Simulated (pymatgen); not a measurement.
# X-ray powder lines of AlN

AlN, hexagonal, space group P6₃mc (No. 186), a = 3.113 Å and c = 4.981 Å. What is shown is a simulation from the crystal structure: X-rays of 0.6887 Å, from 2° to 45°, kinematic theory, B factors of 0.5 to 0.7 Å². Lines under 0.5 % of the strongest are left out.

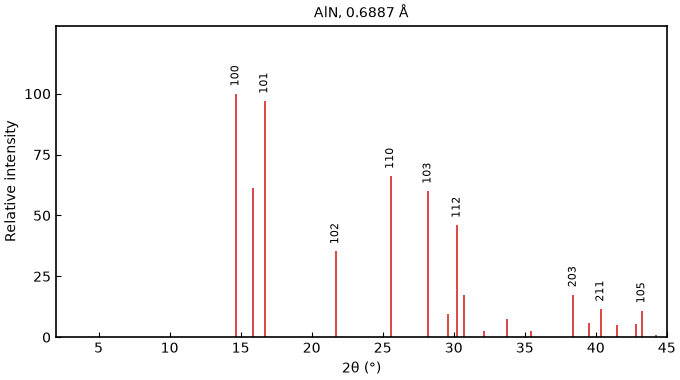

The strongest line is (100) at 2θ = 14.68°, which by Bragg's law belongs to a spacing of 2.696 Å. The next strongest, (101) at 16.70°, reaches 97 % of it. Seven lines reach a fifth of the strongest: (100), (002), (101), (102), (110), (103) and (112).

Cost of the run (pymatgen, X-ray powder pattern, AlN): 1.2 s of wall time on 1 thread of Arm Neoverse V2, shared host.
